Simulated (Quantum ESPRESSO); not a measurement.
## GaSb (F-43m): phonons by linear response

Wanted: phonon bands, density of states and zone-centre response of GaSb (F-43m).

Calculated with Quantum ESPRESSO 7.5; DFT LDA, scalar-relativistic, plane waves, PseudoDojo norm-conserving pseudopotentials.

The database entry behind the starting cell differs from later determinations by our own check (about 0.4 % long), so it need not match the best structure at ambient conditions.

**1. Set-up**

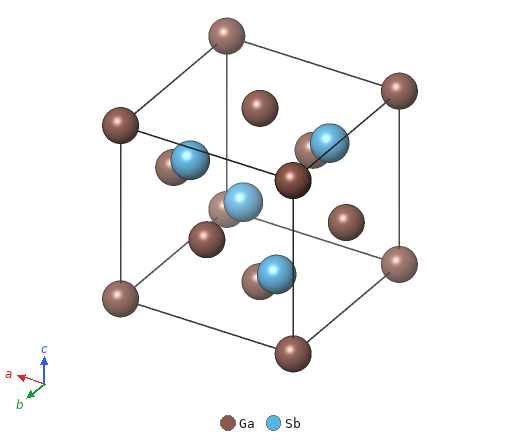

Start, viewed from a free direction; gallium brown, antimony blue. This picture shows the conventional cell, with its axes. Some periodic images of atoms are drawn too.

**2. A probe with smearing**

Before anything dear is run, a loose run with smearing shows whether this is a metal and how far the cell is from rest.

Input file probe.in:

```
&CONTROL
  calculation = 'scf'
  prefix      = 'x'
  outdir      = './tmp'
  pseudo_dir  = './pseudo'
  tprnfor     = .true.
  tstress     = .true.
  verbosity   = 'high'
/
&SYSTEM
  ibrav       = 0
  nat         = 2
  ntyp        = 2
  ecutwfc     = 92.0
  occupations = 'smearing'
  smearing    = 'gaussian'
  degauss     = 0.01
/
&ELECTRONS
  conv_thr         = 1.0d-07
  mixing_beta      = 0.7
  electron_maxstep = 100
/
ATOMIC_SPECIES
 Ga     69.7230  Ga.upf
 Sb    121.7600  Sb.upf
CELL_PARAMETERS angstrom
    -3.059000000    0.000000000    3.059000000
     0.000000000    3.059000000    3.059000000
    -3.059000000    3.059000000    0.000000000
ATOMIC_POSITIONS crystal
 Ga     0.000000000   0.000000000   0.000000000
 Sb     0.250000000   0.250000000   0.250000000
K_POINTS automatic
 6 6 6 1 1 1
```

The run is started by

```console
OMP_NUM_THREADS=1 mpirun -n 4 pw.x -nk 4 -in probe.in > probe.out
```

The log of the run:

```text
[banners, grids, parts of the stress and lines that vanish by symmetry left out]
Program PWSCF v.7.5
     Message from routine setup:
     using ibrav=0 with symmetry is DISCOURAGED, use correct ibrav instead
[...]
kinetic-energy cutoff     =      92.0000  Ry
     charge density cutoff     =     368.0000  Ry
     scf convergence threshold =      1.0E-07
[...]
Exchange-correlation= SLA  PW   NOGX NOGC
                           (   1   4   0   0   0   0   0)
[...]
24 Sym. Ops. (no inversion) found
[...]
(     0          1          0      )
                  (     0          0          1      )
[...]
(  0.0000000  1.0000000  0.0000000 )
                  ( -0.0000000 -0.0000000  1.0000000 )
[...]
(     1          0         -1      )
                  (     0          0         -1      )
[...]
(  0.0000000  1.0000000  0.0000000 )
[...]
(    -1          0          1      )
                  (    -1          0          0      )
[...]
( -0.0000000 -0.0000000  1.0000000 )
                  (  0.0000000 -1.0000000 -0.0000000 )
[...]
number of k points=    28  Gaussian smearing, width (Ry)=  0.0100
[...]
End of self-consistent calculation
[...]
the Fermi energy is     8.1150 ev
!    total energy              =    -334.22532555 Ry
[...]
convergence has been achieved in   6 iterations
[...]
atom    1 type  1   force =     0.00000000   -0.00000000   -0.00000000
     atom    2 type  2   force =    -0.00000000   -0.00000000    0.00000000
[...]
Total force =     0.000000     Total SCF correction =     0.000000
[...]
total   stress  (Ry/bohr**3)                   (kbar)     P=      -17.91
[...]
XML data file, charge density, pseudopotentials, collected wavefunctions

   JOB DONE.
```

Run time: 5.8 s. Hardware: 4 MPI ranks of Intel Xeon 6975P-C (Granite Rapids), shared host.

This step gave:

| Item | Value |
| --- | --- |
| volume per atom | 28.62 Å³ |
| pressure | -1.791 GPa |
| gap on the k-mesh | 0.4585 eV |

A gap of 0.46 eV opens on this mesh, so the crystal is taken as an insulator; the start stands at -1.8 GPa.

**3. Relaxing the cell and atoms**

The relaxation runs at a cutoff a fifth above that of the response, since stress converges more slowly with the basis than frequencies do. Forces and stress are brought to rest with tight thresholds.

Input file relax.in:

```
&CONTROL
  calculation   = 'vc-relax'
  prefix        = 'x'
  outdir        = './tmp'
  pseudo_dir    = './pseudo'
  tprnfor       = .true.
  tstress       = .true.
  forc_conv_thr = 2.0d-05
  etot_conv_thr = 1.0d-07
  nstep         = 40
/
&SYSTEM
  ibrav       = 0
  nat         = 2
  ntyp        = 2
  ecutwfc     = 110
  occupations = 'fixed'
  nbnd        = 16
/
&ELECTRONS
  conv_thr         = 1.0d-11
  mixing_beta      = 0.7
  electron_maxstep = 100
/
&IONS
/
&CELL
  press_conv_thr = 0.2
/
ATOMIC_SPECIES
 Ga     69.7230  Ga.upf
 Sb    121.7600  Sb.upf
CELL_PARAMETERS angstrom
    -3.059000000    0.000000000    3.059000000
     0.000000000    3.059000000    3.059000000
    -3.059000000    3.059000000    0.000000000
ATOMIC_POSITIONS crystal
 Ga     0.000000000   0.000000000   0.000000000
 Sb     0.250000000   0.250000000   0.250000000
K_POINTS automatic
 10 10 10 1 1 1
```

The run is started by

```console
OMP_NUM_THREADS=1 mpirun -n 4 pw.x -nk 4 -in relax.in > relax.out
```

The log of the run:

```text
[banners, grids, parts of the stress and lines that vanish by symmetry left out]
[banner, memory and clock lines left out]
Program PWSCF v.7.5

[...]
kinetic-energy cutoff     =     110.0000  Ry
     charge density cutoff     =     440.0000  Ry
     scf convergence threshold =      1.0E-11
[...]
energy convergence thresh.=      1.0E-07
     force convergence thresh. =      2.0E-05
     press convergence thresh. =      2.0E-01
     Exchange-correlation= SLA  PW   NOGX NOGC
                           (   1   4   0   0   0   0   0)
[...]
24 Sym. Ops. (no inversion) found
[...]
number of k points=   110
[...]
End of self-consistent calculation
[...]
highest occupied, lowest unoccupied level (ev):     7.9493    8.3003
!    total energy              =    -334.22539179 Ry
[...]
convergence has been achieved in   9 iterations
[...]
atom    1 type  1   force =    -0.00000000    0.00000000    0.00000000
     atom    2 type  2   force =     0.00000000    0.00000000    0.00000000
     Total force =     0.000000     Total SCF correction =     0.000000
[...]
total   stress  (Ry/bohr**3)                   (kbar)     P=      -18.01
[...]
number of bfgs steps    =   0
[...]
CELL_PARAMETERS (angstrom)
[...]
ATOMIC_POSITIONS (crystal)
Ga               0.0000000000        0.0000000000        0.0000000000
Sb               0.2500000000        0.2500000000        0.2500000000
[...]
New effective cutoffs (rho, wfc):  442.19  110.67
[...]
End of self-consistent calculation
[...]
highest occupied, lowest unoccupied level (ev):     8.0738    8.4451
!    total energy              =    -334.22577212 Ry
[...]
convergence has been achieved in   6 iterations
[...]
atom    1 type  1   force =    -0.00000000   -0.00000000    0.00000000
     atom    2 type  2   force =     0.00000000    0.00000000   -0.00000000
     Total force =     0.000000     Total SCF correction =     0.000000
[...]
total   stress  (Ry/bohr**3)                   (kbar)     P=      -13.59
[...]
number of bfgs steps    =   1
[...]
CELL_PARAMETERS (angstrom)
[...]
ATOMIC_POSITIONS (crystal)
Ga               0.0000000000       -0.0000000000        0.0000000000
Sb               0.2500000000        0.2500000000        0.2500000000
[...]
New effective cutoffs (rho, wfc):  446.29  111.70
[...]
End of self-consistent calculation
[...]
highest occupied, lowest unoccupied level (ev):     8.2637    8.6659
!    total energy              =    -334.22613402 Ry
[...]
convergence has been achieved in   9 iterations
[...]
atom    1 type  1   force =     0.00000000   -0.00000000   -0.00000000
     atom    2 type  2   force =    -0.00000000   -0.00000000   -0.00000000
     Total force =     0.000000     Total SCF correction =     0.000000
[...]
total   stress  (Ry/bohr**3)                   (kbar)     P=       -6.54
[...]
number of bfgs steps    =   2
[...]
CELL_PARAMETERS (angstrom)
[...]
ATOMIC_POSITIONS (crystal)
[...]
New effective cutoffs (rho, wfc):  450.08  112.65
[...]
End of self-consistent calculation
[...]
highest occupied, lowest unoccupied level (ev):     8.4402    8.8713
!    total energy              =    -334.22623557 Ry
[...]
convergence has been achieved in   9 iterations
[...]
atom    1 type  1   force =     0.00000000   -0.00000000    0.00000000
     atom    2 type  2   force =     0.00000000    0.00000000    0.00000000
     Total force =     0.000000     Total SCF correction =     0.000000
[...]
total   stress  (Ry/bohr**3)                   (kbar)     P=        0.35
[...]
number of bfgs steps    =   3
[...]
CELL_PARAMETERS (angstrom)
[...]
ATOMIC_POSITIONS (crystal)
[...]
New effective cutoffs (rho, wfc):  449.89  112.60
[...]
End of self-consistent calculation
[...]
highest occupied, lowest unoccupied level (ev):     8.4313    8.8609
!    total energy              =    -334.22623584 Ry
[...]
convergence has been achieved in   7 iterations
[...]
atom    1 type  1   force =    -0.00000000    0.00000000    0.00000000
     atom    2 type  2   force =     0.00000000    0.00000000    0.00000000
     Total force =     0.000000     Total SCF correction =     0.000000
[...]
total   stress  (Ry/bohr**3)                   (kbar)     P=       -0.01
[...]
number of bfgs steps    =   4
[...]
small trust_radius: resetting bfgs history
[...]
CELL_PARAMETERS (angstrom)
[...]
ATOMIC_POSITIONS (crystal)
[...]
New effective cutoffs (rho, wfc):  449.89  112.60
[...]
End of self-consistent calculation
[...]
highest occupied, lowest unoccupied level (ev):     8.4313    8.8610
!    total energy              =    -334.22623584 Ry
[...]
convergence has been achieved in   2 iterations
[...]
atom    1 type  1   force =    -0.00000000   -0.00000000    0.00000000
     atom    2 type  2   force =     0.00000000   -0.00000000   -0.00000000
     Total force =     0.000000     Total SCF correction =     0.000000
[...]
total   stress  (Ry/bohr**3)                   (kbar)     P=       -0.01
[...]
bfgs converged in   6 scf cycles and   5 bfgs steps
[...]
End of BFGS Geometry Optimization
     Final enthalpy           =    -334.2262358400 Ry
     File ./tmp/x.bfgs deleted, as requested
[...]
CELL_PARAMETERS (angstrom)
[...]
ATOMIC_POSITIONS (crystal)
Ga               0.0000000000        0.0000000000       -0.0000000000
Sb               0.2500000000        0.2500000000        0.2500000000
[...]
Final scf calculation at the relaxed structure.
[...]
kinetic-energy cutoff     =     110.0000  Ry
     charge density cutoff     =     440.0000  Ry
     scf convergence threshold =      1.0E-13
[...]
press convergence thresh. =      2.0E-01
     Exchange-correlation= SLA  PW   NOGX NOGC
                           (   1   4   0   0   0   0   0)
[...]
24 Sym. Ops. (no inversion) found
[...]
number of k points=   110
[...]
c_bands:  1 eigenvalues not converged
     c_bands:  1 eigenvalues not converged
[...]
End of self-consistent calculation
[...]
highest occupied, lowest unoccupied level (ev):     8.4313    8.8610
!    total energy              =    -334.22623052 Ry
[...]
convergence has been achieved in  11 iterations
[...]
atom    1 type  1   force =     0.00000000    0.00000000   -0.00000000
     atom    2 type  2   force =    -0.00000000   -0.00000000    0.00000000
     Total force =     0.000000     Total SCF correction =     0.000000
[...]
total   stress  (Ry/bohr**3)                   (kbar)     P=        0.01
[...]
XML data file, charge density, pseudopotentials, collected wavefunctions
```

It took 3.3 min on 4 MPI ranks.

Step by step:

| step | energy less that of the first step (eV) | largest force (eV/Å) | pressure (GPa) | volume (Å³) |
| --- | --- | --- | --- | --- |
| 1 | 0.0000 | 0.0000 | -1.80 | 57.25 |
| 2 | -0.0052 | 0.0000 | -1.36 | 56.72 |
| 3 | -0.0101 | 0.0000 | -0.65 | 55.94 |
| 4 | -0.0115 | 0.0000 | 0.03 | 55.24 |
| 5 | -0.0115 | 0.0000 | 0.00 | 55.27 |
| 6 | -0.0115 | 0.0000 | 0.00 | 55.27 |
| 7 | -0.0114 | 0.0000 | 0.00 | 55.27 |

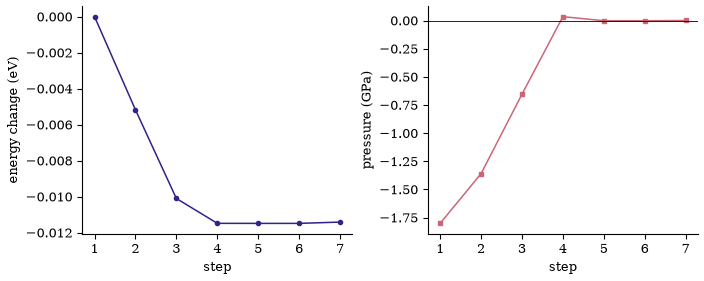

Energy and pressure along the relaxation.

| conventional cell, symmetrised | before | after | change |
| --- | --- | --- | --- |
| a (Å) | 6.118 | 6.047 | -1.2 % |
| b (Å) | 6.118 | 6.047 | -1.2 % |
| c (Å) | 6.118 | 6.047 | -1.2 % |
| volume (Å³/atom) | 28.62 | 27.64 | -3.4 % |

Final coordinates:

```
Ga Sb
1.0
    -3.02342    0.00000    3.02342
     0.00000    3.02342    3.02342
    -3.02342    3.02342    0.00000
Ga Sb
1 1
Direct
  0.00000 0.00000 0.00000
  0.25000 0.25000 0.25000
```

The last row of the table of steps is pw.x's closing run on a basis chosen anew for the final cell, so its energy can jump.

This step gave:

```
volume per atom   : 27.64 Å³
pressure          : 0.001 GPa
gap on the k-mesh : 0.4297 eV
```

The volume changes by -3.4 % from the cell with which this run began.

**4. Self-consistent run for the response**

Perturbation theory inherits every error of the wavefunctions, so the threshold is set near the limit of the arithmetic. With a gap, occupations are fixed, which also allows the response to an electric field.

Input file scf.in:

```
&CONTROL
  calculation = 'scf'
  prefix      = 'x'
  outdir      = './tmp'
  pseudo_dir  = './pseudo'
  tprnfor     = .true.
  tstress     = .true.
/
&SYSTEM
  ibrav       = 0
  nat         = 2
  ntyp        = 2
  ecutwfc     = 92.0
  occupations = 'fixed'
  nbnd        = 16
/
&ELECTRONS
  conv_thr         = 1.0d-12
  mixing_beta      = 0.7
  electron_maxstep = 100
/
ATOMIC_SPECIES
 Ga     69.7230  Ga.upf
 Sb    121.7600  Sb.upf
CELL_PARAMETERS angstrom
    -3.023420686    0.000000000    3.023420686
     0.000000000    3.023420686    3.023420686
    -3.023420686    3.023420686    0.000000000
ATOMIC_POSITIONS crystal
 Ga     0.000000000   0.000000000   0.000000000
 Sb     0.250000000   0.250000000   0.250000000
K_POINTS automatic
 8 8 8 1 1 1
```

The run is started by

```console
OMP_NUM_THREADS=1 mpirun -n 4 pw.x -nk 4 -in scf.in > scf.out
```

The log of the run:

```text
[banners, grids, parts of the stress and lines that vanish by symmetry left out]
[banner, memory and clock lines left out]
Program PWSCF v.7.5

[...]
kinetic-energy cutoff     =      92.0000  Ry
     charge density cutoff     =     368.0000  Ry
     scf convergence threshold =      1.0E-12
[...]
Exchange-correlation= SLA  PW   NOGX NOGC
                           (   1   4   0   0   0   0   0)
[...]
24 Sym. Ops. (no inversion) found
[...]
number of k points=    60
[...]
End of self-consistent calculation
[...]
highest occupied, lowest unoccupied level (ev):     8.4049    8.8712
!    total energy              =    -334.22620773 Ry
[...]
convergence has been achieved in  10 iterations
[...]
atom    1 type  1   force =    -0.00000000   -0.00000000   -0.00000000
     atom    2 type  2   force =    -0.00000000    0.00000000    0.00000000
     Total force =     0.000000     Total SCF correction =     0.000000
[...]
total   stress  (Ry/bohr**3)                   (kbar)     P=        0.03
[...]
XML data file, charge density, pseudopotentials, collected wavefunctions
```

Elapsed: 14 s, on 4 MPI ranks.

Read from the output:

```
pressure          : 0.003000 GPa
gap on the k-mesh : 0.4663 eV
```

The cell stands at 0.0030 GPa, close enough for phonons.

[end of part 1 of 5]

[Host names and launcher messages were left out of these logs when they were recorded.]

[Logs are printed without paths, hosts, clocks, repeated set-up lines and the standing remarks that a program may print on its own settings, such as how far it seeks lower states.]

[Hosts, paths, dates, database ids (printed as entryN), source tags and the programs' standing remarks are cut or masked in the printed files.]
